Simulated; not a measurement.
## Phonon-limited resistivity of CeFe2 (Fd-3m)

Aim: how strongly do electrons couple to phonons in CeFe2 (Fd-3m), and what resistivity does that give?

Program: an electronic-structure code. Level of theory: DFT PBEsol, scalar-relativistic, plane waves, PAW, the trivalent lanthanide norm-conserving with 4f in the core; PAW set nc+soft_1. Results are calculated unless marked as measured.

**What experiment says.**

“Magnetic and the magnetocaloric properties of Ce1-xRxFe2 and Ce(Fe1-xMx)2 compounds” (2010, arxiv:1005.5650) reports for CeFe2, by low-temperature heat capacity (arc-melted annealed polycrystal): Sommerfeld coefficient γ (electronic heat capacity coefficient from C/T vs T^2) 47 mJ/(mol K²).

### 1. The starting structure

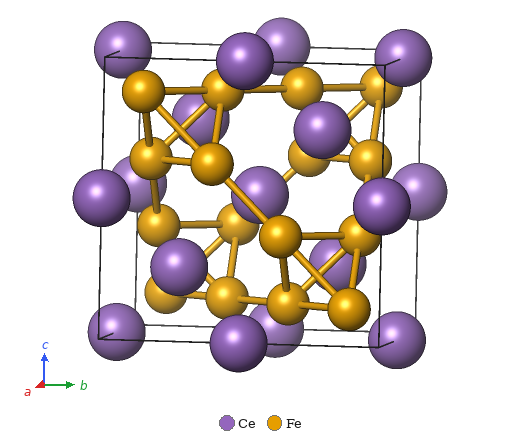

Start, viewed slightly off an axis; cerium purple, iron orange. This picture shows the conventional cell, with its axes. Some periodic images of atoms are drawn too.

### 2. Relaxing cell and atoms

The structure is brought to rest under this functional.

input.yaml

```yaml
crystal:
  lattice:
    - [0.0, 3.66015, 3.66015]
    - [3.66015, 0.0, 3.66015]
    - [3.66015, 3.66015, 0.0]
  atoms:
    - { symbol: Ce, position: [0.0, 0.0, 0.0], spin: -0.27 }
    - { symbol: Ce, position: [0.25, 0.25, 0.25], spin: -0.27 }
    - { symbol: Fe, position: [0.625, 0.625, 0.625], spin: 2.26 }
    - { symbol: Fe, position: [0.125, 0.625, 0.625], spin: 2.26 }
    - { symbol: Fe, position: [0.625, 0.625, 0.125], spin: 2.26 }
    - { symbol: Fe, position: [0.625, 0.125, 0.625], spin: 2.26 }
kpoints:
  mp_grid: { grid: [6, 6, 6] }
hamiltonian:
  xc: pbesol
  pseudopotentials:
    kind: paw
    paw:
      Ce: "pseudopotentials/pbe/nc/lanthanide_3plus/Ce.nc.paw"
      folder: soft_1
    xc_functional: pbe
scf:
  occupations: { method: gaussian, width: 0.1 }
output:
  forces: true
  stress: true
  eigenvalues: true
  populations: true
magnetization:
  spin_polarized: true
relax:
  adjacent_minimum: "off"
  f_tol: 0.005
  max_steps: 80
  cell: { stress_tol: 0.05 }
```

On the command line:

```sh
$ dft run input.yaml --threads 8 --pin off --max-ram 20480MiB --backend cpu --events-out ev --progress --plain --runs-dir out
```

Numbers of over 12 decimals in the logs are rounded to 6 here.

The log of the run:

```text
Ce: read from a norm-conserving record beside PAW files; such a site has no one-centre terms, and under a hybrid no exact exchange with its core (scaled_semilocal), whatever hamiltonian.pseudopotentials.frozen_core_exchange says
Engine: dft, aarch64-unknown-linux-gnu
Pseudopotentials: kind: paw
Pseudopotential: Ce, nc, valence charge 11, recommended cutoff 653.07327 eV (normal), <dir>
Pseudopotential: Fe, paw, valence charge 16, recommended cutoff 420 eV (normal), soft_1/Fe.paw
Functional definition: PBEsol
  exchange = pbesol_x
  correlation = pbesol_c
Crystal: 6 atoms, lattice volume = 98.068 Å³
Basis set: ecut = 653.07327 eV, 3719 PW (Γ), exchange–correlation on 90×90×90 points (8 copies of the dense FFT grid, shifted against one another)
Bands: 58, of which v1, the nominal top of the filled ones, is band 43 counted from 1 (42 counted from 0)
Symmetry: 48 space group operations
Space group: Fd-3m (ITA 227), of the structure as read, at distance tolerance 4.6e-5 Å
Magnetic group: BNS 227.128 (UNI 1630), of the structure as read, at distance tolerance 4.6e-5 Å
k-points: 16 of 216
Non-local potential: Ce, projectors of the file, l = 0: 2, l = 1: 2, l = 2: 2, l = 3: 1
Non-local potential: Fe, projectors of the file, l = 0: 3, l = 1: 2, l = 2: 3, l = 3: 1
PAW form: soft (Blöchl's): semilocal exchange-correlation on the pseudo side does not see the compensation charge
PAW frozen core: Fe, regenerated for the run's functional, and the local potential with it (the file was generated under x = pbe(κ = 0.804, μ = 0.219515), c = pbe(β = 0.066725))
PAW one-centre angular grid: Fe, 590 points (default); XC on 64 Gauss nodes
Initial density: superposition of atomic densities (chi_scale 0.1, normalization cell, long waves kept (reshape's long-wave potential 0.00 eV rms))
Starting moments: Σ|m| = 9.58 μB on 6 of 6 sites
Initial wavefunctions: pseudopotential atomic-orbital guess
Functional: x = pbesol(κ = 0.804, μ = 0.123457), c = pbesol(β = 0.046)
SCF iter   1: F=—  HF=-19741.912971 eV  |F-HF|=—  |Δ(HF+E_count)|=         —  Δρ=9.89e-2 (↑9.89e-2 ↓8.80e-2)  dr2=3.21e1  dr2_m=1.48e-1  M=7.523 μB ∫|m|=8.890 μB  β_m=0.30  ethr=3.10e-3  ⟨swp⟩=5.8  Hψ=5930  notcnv=0
Mixer restart at iter 1: flushing history
preconditioner: auto → Kerker (q_TF=auto, 2.669 Å⁻¹)  [metal: Δε(μ)=0.041 eV  Ē_g=8.624 eV  σ=0.100 eV  W_gap=0.23  n_scr=26 (ndim 8)  ℏωp=26.5 eV  f_vac=0.000  D(μ)=6.80/eV (n_scr^D=64)]
spin=Collinear: Kerker preconditioning applied to the charge; magnetization (m = ρ↑ − ρ↓) channel mixes plain (no charge-response kernel on spin).
SCF iter   2: F=—  HF=-19733.045609 eV  |F-HF|=—  |Δ(HF+E_count)|=    8.87e0  Δρ=2.79e-2 (↑1.23e-2 ↓2.79e-2)  dr2=1.53e0  dr2_m=1.64e-1  M=7.846 μB ∫|m|=9.361 μB  β_m=0.32  ethr=3.10e-3  ⟨swp⟩=2.8  Hψ=3965  notcnv=0  defer=170
SCF iter   3: F=—  HF=-19733.172800 eV  |F-HF|=—  |Δ(HF+E_count)|=   1.27e-1  Δρ=1.37e-2 (↑1.37e-2 ↓1.17e-2)  dr2=8.13e-2  dr2_m=1.08e-1  M=7.866 μB ∫|m|=9.457 μB  β_m=0.55  ethr=1.78e-3  ⟨swp⟩=2.1  Hψ=2426  notcnv=0  defer=165
SCF iter   4: F=—  HF=-19734.845073 eV  |F-HF|=—  |Δ(HF+E_count)|=         —  Δρ=1.96e-2 (↑1.96e-2 ↓6.57e-3)  dr2=6.72e-1  dr2_m=4.58e-2  M=7.867 μB ∫|m|=9.618 μB  β_m=0.55  ethr=9.46e-5  ⟨swp⟩=2.0  Hψ=3419  notcnv=0  defer=165
Mixer restart at iter 4: flushing history
SCF iter   5: F=—  HF=-19735.480992 eV  |F-HF|=—  |Δ(HF+E_count)|=   6.36e-1  Δρ=4.37e-3 (↑3.26e-3 ↓4.37e-3)  dr2=1.07e-1  dr2_m=4.53e-3  M=7.627 μB ∫|m|=9.426 μB  β_m=0.56  ethr=9.46e-5  ⟨swp⟩=2.1  Hψ=3552  notcnv=0  defer=165
SCF iter   6: F=—  HF=-19735.523262 eV  |F-HF|=—  |Δ(HF+E_count)|=   4.23e-2  Δρ=6.98e-3 (↑6.45e-3 ↓6.98e-3)  dr2=2.83e-1  dr2_m=1.37e-3  M=7.584 μB ∫|m|=9.445 μB  β_m=0.30  ethr=9.46e-5  ⟨swp⟩=2.2  Hψ=3168  notcnv=0  defer=163
SCF iter   7: F=—  HF=-19735.570430 eV  |F-HF|=—  |Δ(HF+E_count)|=   4.72e-2  Δρ=5.46e-3 (↑5.46e-3 ↓2.44e-3)  dr2=2.75e-2  dr2_m=7.66e-3  M=7.400 μB ∫|m|=9.315 μB  β_m=0.66  ethr=9.46e-5  ⟨swp⟩=2.0  Hψ=3239  notcnv=0  defer=163
SCF iter   8: F=—  HF=-19735.552453 eV  |F-HF|=—  |Δ(HF+E_count)|=   1.80e-2  Δρ=1.34e-3 (↑1.15e-3 ↓1.34e-3)  dr2=1.65e-2  dr2_m=1.91e-4  M=7.430 μB ∫|m|=9.377 μB  β_m=0.73  ethr=3.19e-5  ⟨swp⟩=2.2  Hψ=3012  notcnv=0  defer=162
SCF iter   9: F=—  HF=-19735.549433 eV  |F-HF|=—  |Δ(HF+E_count)|=   3.02e-3  Δρ=6.91e-4 (↑6.91e-4 ↓5.21e-4)  dr2=8.66e-4  dr2_m=1.17e-5  M=7.385 μB ∫|m|=9.377 μB  β_m=0.87  ethr=1.92e-5  ⟨swp⟩=2.0  Hψ=2503  notcnv=0  defer=162
SCF iter  10: F=—  HF=-19735.549639 eV  |F-HF|=—  |Δ(HF+E_count)|=   2.06e-4  Δρ=2.77e-4 (↑2.17e-4 ↓2.77e-4)  dr2=1.63e-4  dr2_m=1.48e-6  M=7.396 μB ∫|m|=9.394 μB  β_m=0.93  ethr=1.01e-6  ⟨swp⟩=2.0  Hψ=2483  notcnv=0  defer=161
SCF iter  11: F=—  HF=-19735.549666 eV  |F-HF|=—  |Δ(HF+E_count)|=   2.69e-5  Δρ=5.31e-5 (↑2.25e-5 ↓5.31e-5)  dr2=3.42e-6  dr2_m=2.91e-7  M=7.401 μB ∫|m|=9.403 μB  β_m=0.97  ethr=1.89e-7  ⟨swp⟩=2.0  Hψ=2386  notcnv=0  defer=161
SCF iter  12: F=—  HF=-19735.549666 eV  |F-HF|=—  |Δ(HF+E_count)|=   6.83e-7  Δρ=7.41e-6 (↑7.41e-6 ↓7.16e-6)  dr2=1.97e-7  dr2_m=7.14e-9  M=7.402 μB ∫|m|=9.405 μB  β_m=0.98  ethr=3.97e-9  ⟨swp⟩=2.0  Hψ=3233  notcnv=0  defer=161
SCF iter  13: F=—  HF=-19735.549666 eV  |F-HF|=—  |Δ(HF+E_count)|=   1.97e-8  Δρ=3.61e-6 (↑3.61e-6 ↓2.77e-6)  dr2=4.21e-8  dr2_m=3.60e-10  M=7.402 μB ∫|m|=9.405 μB  β_m=0.96  ethr=2.29e-10  ⟨swp⟩=2.0  Hψ=2465  notcnv=0  defer=161
SCF iter  14: F=-19735.549666 eV  HF=-19735.549666 eV  |F-HF|=3.70e-9  |Δ(HF+E_count)|=   2.78e-9  Δρ=1.09e-6 (↑8.15e-7 ↓1.09e-6)  dr2=3.90e-9  dr2_m=2.95e-11  M=7.402 μB ∫|m|=9.405 μB  ethr=4.90e-11  ⟨swp⟩=7.8  Hψ=6759  notcnv=0
SCF 1 converged in 14 iterations: F = -19735.549666 eV  dr2 = 3.90e-9
  greatest PAW one-centre occupation: 1.001 electrons in one spin orbital (limit 2), on the Fe atom at site 4 (counted from 0), in its partial waves of l = 1
relax step   1: F+E_penalty+E_count = -19735.54966648 eV  Δ(F+E_penalty+E_count) = +0.000e0 eV  max|allowed force component| = 1.388e-17 eV/Å  Δτ_max = 0.0000 Å  P = +2.611 GPa  Ω = 98.068 Å³  (14 SCF iters, dr2 threshold 1.00e-7 eV, accepted)
Crystal: 6 atoms, lattice volume = 100.899 Å³
Basis set: ecut = 653.07327 eV, 3839 PW (Γ), exchange–correlation on 90×90×90 points (8 copies of the dense FFT grid, shifted against one another)
Initial density: handed on by an earlier stage of this run
Starting moments: Σ|m| = 9.58 μB on 6 of 6 sites; this step starts from the density that it was given
Initial wavefunctions: those handed on with the density
[...]
SCF iter   7: F=-19735.570818 eV  HF=-19735.570818 eV  |F-HF|=4.52e-9  |Δ(HF+E_count)|=   6.99e-8  Δρ=2.24e-6 (↑2.24e-6 ↓1.27e-6)  dr2=4.75e-9  dr2_m=9.74e-10  M=7.671 μB ∫|m|=9.802 μB  ethr=1.41e-10  ⟨swp⟩=1.9  Hψ=5724  notcnv=0
SCF 3 converged in 7 iterations: F = -19735.570818 eV  dr2 = 4.75e-9
  greatest PAW one-centre occupation: 1.001 electrons in one spin orbital (limit 2), on the Fe atom at site 3 (counted from 0), in its partial waves of l = 1
relax step   3: F+E_penalty+E_count = -19735.57081813 eV  Δ(F+E_penalty+E_count) = -2.018e-4 eV  max|allowed force component| = 7.941e-17 eV/Å  Δτ_max = 0.0000 Å  P = +0.009 GPa  Ω = 100.649 Å³  energy of the carried Pulay correction = -1.721e-4 eV  (7 SCF iters, dr2 threshold 1.51e-7 eV, accepted)
Initial wavefunctions: pseudopotential atomic-orbital guess (no wavefunctions were taken with the density)
iter 1 solved again at ethr=1.54e-8 eV; its pass at ethr=3.10e-3 eV (dr2=1.33e-5 eV) is discarded
SCF iter   1: F=—  HF=-19735.570666 eV  |F-HF|=—  |Δ(HF+E_count)|=         —  Δρ=2.45e-4 (↑2.45e-4 ↓1.63e-4)  dr2=2.47e-6  dr2_m=1.61e-6  M=7.671 μB ∫|m|=9.802 μB  β_m=0.65  ethr=1.54e-8  ⟨swp⟩=4.0  Hψ=11959  notcnv=0
preconditioner: auto → Kerker (q_TF=auto, 2.152 Å⁻¹)  [metal: Δε(μ)=0.045 eV  Ē_g=8.366 eV  σ=0.100 eV  W_gap=0.24  n_scr=14 (ndim 8)  ℏωp=26.2 eV  f_vac=0.000  D(μ)=6.93/eV (n_scr^D=64)]
spin=Collinear: Kerker preconditioning applied to the charge; magnetization (m = ρ↑ − ρ↓) channel mixes plain (no charge-response kernel on spin).
SCF iter   2: F=—  HF=-19735.570959 eV  |F-HF|=—  |Δ(HF+E_count)|=   2.92e-4  Δρ=8.68e-5 (↑8.68e-5 ↓5.80e-5)  dr2=2.94e-7  dr2_m=2.05e-7  M=7.671 μB ∫|m|=9.802 μB  β_m=0.64  ethr=2.88e-9  ⟨swp⟩=1.0  Hψ=1856  notcnv=0
SCF iter   3: F=—  HF=-19735.570982 eV  |F-HF|=—  |Δ(HF+E_count)|=   2.35e-5  Δρ=1.05e-5 (↑1.05e-5 ↓4.77e-6)  dr2=4.28e-8  dr2_m=1.62e-8  M=7.671 μB ∫|m|=9.802 μB  β_m=0.52  ethr=3.42e-10  ⟨swp⟩=2.0  Hψ=3100  notcnv=0
SCF iter   4: F=—  HF=-19735.570982 eV  |F-HF|=—  |Δ(HF+E_count)|=   6.89e-8  Δρ=2.28e-6 (↑1.26e-6 ↓2.28e-6)  dr2=7.37e-9  dr2_m=1.02e-9  M=7.671 μB ∫|m|=9.802 μB  β_m=0.76  ethr=4.97e-11  ⟨swp⟩=2.0  Hψ=3105  notcnv=0
SCF iter   5: F=—  HF=-19735.570982 eV  |F-HF|=—  |Δ(HF+E_count)|=   2.01e-8  Δρ=2.16e-6 (↑7.20e-7 ↓2.16e-6)  dr2=7.75e-9  dr2_m=1.10e-9  M=7.671 μB ∫|m|=9.802 μB  β_m=0.88  ethr=8.57e-12  ⟨swp⟩=2.0  Hψ=2347  notcnv=0
SCF iter   6: F=—  HF=-19735.570982 eV  |F-HF|=—  |Δ(HF+E_count)|=   1.09e-8  Δρ=2.58e-6 (↑2.58e-6 ↓1.35e-6)  dr2=1.01e-8  dr2_m=4.16e-10  M=7.671 μB ∫|m|=9.802 μB  β_m=0.93  ethr=8.57e-12  ⟨swp⟩=2.6  Hψ=3359  notcnv=0
SCF iter   7: F=—  HF=-19735.570982 eV  |F-HF|=—  |Δ(HF+E_count)|=  1.13e-10  Δρ=6.93e-7 (↑6.93e-7 ↓2.11e-7)  dr2=2.85e-10  dr2_m=1.07e-10  M=7.671 μB ∫|m|=9.802 μB  β_m=0.92  ethr=8.57e-12  ⟨swp⟩=2.4  Hψ=2901  notcnv=0
SCF iter   8: F=—  HF=-19735.570982 eV  |F-HF|=—  |Δ(HF+E_count)|=   3.13e-8  Δρ=1.43e-7 (↑1.43e-7 ↓7.87e-8)  dr2=2.25e-11  dr2_m=2.32e-12  M=7.671 μB ∫|m|=9.802 μB  β_m=0.96  ethr=1.00e-12  ⟨swp⟩=2.3  Hψ=2606  notcnv=0
SCF iter   9: F=—  HF=-19735.570982 eV  |F-HF|=—  |Δ(HF+E_count)|=  2.55e-11  Δρ=6.45e-8 (↑2.95e-8 ↓6.45e-8)  dr2=1.12e-11  dr2_m=6.54e-13  M=7.671 μB ∫|m|=9.802 μB  β_m=0.93  ethr=1.00e-12  ⟨swp⟩=1.0  Hψ=1856  notcnv=0
SCF iter  10: F=-19735.570982 eV  HF=-19735.570982 eV  |F-HF|=7.28e-12  |Δ(HF+E_count)|=  1.09e-11  Δρ=6.51e-8 (↑3.89e-8 ↓6.51e-8)  dr2=1.35e-11  dr2_m=2.50e-13  M=7.671 μB ∫|m|=9.802 μB  ethr=1.00e-12  ⟨swp⟩=2.0  Hψ=4531  notcnv=0
SCF 4 converged in 10 iterations: F = -19735.570982 eV  dr2 = 1.35e-11
relax step   4: F+E_penalty+E_count = -19735.57098212 eV  Δ(F+E_penalty+E_count) = -1.640e-4 eV  max|allowed force component| = 8.751e-17 eV/Å  Δτ_max = 0.0000 Å  P = +0.009 GPa  Ω = 100.649 Å³  stress off target by 9.05e-3 GPa  SCF on the basis re-selected at this cell (its energy is not comparable with the rows above)  (10 SCF iters)
basis re-selected at this cell: Δ(F+E_penalty+E_count) = -1.640e-4 eV, ΔP = +0.000 GPa vs the last step (what re-selecting the basis moved, of the pressure what is left beyond the Pulay correction that the steps carried, after the strain that the cell walked since its last selection, with what the two solves' SCF thresholds leave and, on support functions, any second-order correction that the steps lacked; it is no m [...]
SCF converged after 10 iterations
Magnetization: 7.6713 μB (46.8356 up, 39.1644 down)
Absolute magnetization: 9.8017 μB (∫|ρ↑−ρ↓|, with the PAW one-centre terms)
Spin contamination: 0.5566 ħ² per cell (⟨S²⟩ above its minimum at these occupations)
Per-site moments (μB) at R_I (Å): [(-0.247021, 1.262758), (-0.247021, 1.262758), (2.169249, 1.076884), (2.169249, 1.076884), (2.169249, 1.076884), (2.169249, 1.076884)]
Free energy (F): -19735.570982 eV
Harris-Foulkes:  -19735.570982 eV  (|F-HF|=7.28e-12)
Internal energy: -19735.536328 eV  (E = F + TS)
E sigma→0 (E₀):  -19735.553655 eV
Entropy (-TS):   -0.034654 eV (-5.776 meV/atom)
Fermi energy:    16.359905 eV
--- Per-component energies (eV) ---
  E_band       = -960.442210
  E_kinetic    = 1786.114388
  E_local      = -11470.899720  (includes V_loc(G=0)·N_el)
  E_nonlocal   = 1301.398956
  E_hartree    = 4819.711367
  E_xc         = -881.566662
  E_vxc        = -909.991956  (∫ρ·V_xc dr)
  E_paw        = -5407.594052  (= ΣΔE_a)
  E_vpaw       = -1306.484308  (= ΣTr[D̂ρ^β])
  E_aug_tail   = -0.001822  (compensation charges beyond the density's cutoff)
  E_ewald      = -9883.415592
  E_core_change = 0.716808  (= ΣΔE_core)
  E_smearing   = -0.034654  (= −TS)
  E_closure    = 0.000000  (closes the sum)
  Σ components = -19735.570982   (vs F -19735.570982, Δ=0.00e0)
--- Forces (eV/Å), atoms counted from 1 ---
  atom   1  Ce     0.00000000     0.00000000     0.00000000
  atom   2  Ce    -0.00000000    -0.00000000    -0.00000000
  atom   3  Fe    -0.00000000     0.00000000     0.00000000
  atom   4  Fe    -0.00000000    -0.00000000    -0.00000000
  atom   5  Fe    -0.00000000    -0.00000000     0.00000000
  atom   6  Fe    -0.00000000     0.00000000     0.00000000
  max |Σ_I F_I| component: 1.85e-17 eV/Å
--- Stress (GPa, compression-positive) ---
        0.009045      -0.000000       0.000000
        0.000000       0.009045       0.000000
        0.000000       0.000000       0.009045
  P = ⅓ Tr σ = 0.0090 GPa (0.090 kbar)
--- Band table (eV; the first three rows and the last of 32) ---
  k-point 0 ↑: bands = [... 39 lower, 14.9811, 14.9922, 14.9922, 15.0211, 15.0211, 16.2063, 16.2063, 16.2063, ... 11 higher]
  k-point 1 ↑: bands = [... 39 lower, 14.9712, 15.0143, 15.0143, 15.4540, 15.4540, 16.0663, 16.1744, 16.1744, ... 11 higher]
  k-point 2 ↑: bands = [... 39 lower, 14.6471, 14.9516, 15.0153, 15.0153, 15.2525, 15.2525, 16.2062, 16.6604, ... 11 higher]
  k-point 15 ↓: bands = [... 39 lower, 16.1382, 16.4765, 16.4765, 17.0251, 17.0251, 17.4704, 17.4704, 18.0207, ... 11 higher]
--- Relaxed structure (3 steps of the walk, 3 accepted, 1 SCFs on fresh bases) ---
  F+E_penalty+E_count = -19735.57098212 eV   max|allowed force component| = 8.751e-17 eV/Å   (the final SCF, on the basis selected at the relaxed cell)
  cell:  # Å, volume = 100.6490 Å³
    - [0, 3.691984, 3.691984]
    - [3.691984, 0, 3.691984]
    - [3.691984, 3.691984, 0]
  atoms:
    - { symbol: Ce, position: [0, 0, 0] }
    - { symbol: Ce, position: [0.25, 0.25, 0.25] }
    - { symbol: Fe, position: [0.625000, 0.625000, 0.625000] }
    - { symbol: Fe, position: [0.125, 0.625000, 0.625000] }
    - { symbol: Fe, position: [0.625000, 0.625000, 0.125] }
    - { symbol: Fe, position: [0.625000, 0.125, 0.625000] }
--- Löwdin populations: 6 sites ---
  site symbol       q [e]    m [muB]
     0     Ce     11.4633    -0.5819
     1     Ce     11.4633    -0.5819
     2     Fe     15.5962     2.2400
     3     Fe     15.5962     2.2400
     4     Fe     15.5962     2.2400
     5     Fe     15.5962     2.2400
  spilling = 0.008007 (of n_electrons = 86.000000)
```

It took 30 s on 8 threads of Arm Neoverse N1, shared host; peak memory 0.95 GiB.

Relaxation path:

```
step  energy less that of the first step (eV)  largest force component (eV/Å)  pressure (GPa)  volume (Å³)
   1                                   0.0000                          0.0000            2.61        98.07
   2                                  -0.0210                          0.0000           -0.25       100.90
   3                                  -0.0212                          0.0000            0.01       100.65
  4*                                  -0.0213                          0.0000            0.01       100.65
```

Relaxation steps marked * repeat the geometry before them on a plane-wave basis chosen anew for their cell, so energy and pressure can jump there.

The run keeps the 48 symmetry operations that it works with, so distortions that break them were not tested.

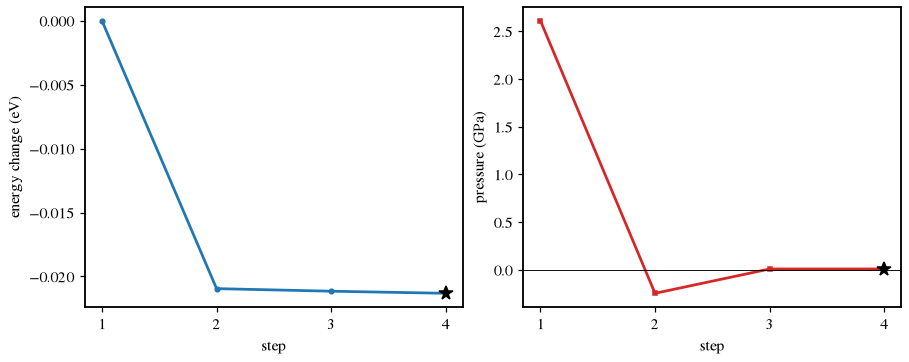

Energy and pressure along the relaxation. Stars mark steps on a basis chosen anew.

```
conventional cell, symmetrised  before  after  change
                         a (Å)   7.320  7.384  +0.9 %
                         b (Å)   7.320  7.384  +0.9 %
                         c (Å)   7.320  7.384  +0.9 %
              volume (Å³/atom)   16.34  16.77  +2.6 %
```

The relaxed structure:

```cif
data_structure
_symmetry_space_group_name_H-M 'P 1'
_symmetry_Int_Tables_number 1
_cell_length_a 5.2213
_cell_length_b 5.2213
_cell_length_c 5.2213
_cell_angle_alpha 60.000
_cell_angle_beta 60.000
_cell_angle_gamma 60.000
_cell_volume 100.65
loop_
_atom_site_label
_atom_site_type_symbol
_atom_site_fract_x
_atom_site_fract_y
_atom_site_fract_z
_atom_site_occupancy
Ce1 Ce 0.00000 0.00000 0.00000 1
Ce2 Ce 0.25000 0.25000 0.25000 1
Fe3 Fe 0.62500 0.62500 0.62500 1
Fe4 Fe 0.12500 0.62500 0.62500 1
Fe5 Fe 0.62500 0.62500 0.12500 1
Fe6 Fe 0.62500 0.12500 0.62500 1
```

Numbers from this step:

```yaml
magnetization: 7.671 μB
absolute_magnetization: 9.802 μB
site_moments: -0.2470, -0.2470, 2.169, 2.169, 2.169, 2.169 μB
pressure: 0.009045 GPa
volume_per_atom: 16.77 Å³/atom
metallic_on_mesh: yes
gap_on_the_k_mesh: 0 eV
```

The largest force is now zero by symmetry and the largest stress component 0.0090 GPa, small enough for phonons.

[end of part 1 of 5]

[Logs are printed without paths, hosts, clocks, repeated set-up lines and the standing remarks that a program may print on its own settings, such as how far it seeks lower states.]

[Hosts, paths, dates, database ids (printed as entryN), source tags and the programs' standing remarks are cut or masked in the printed files.]
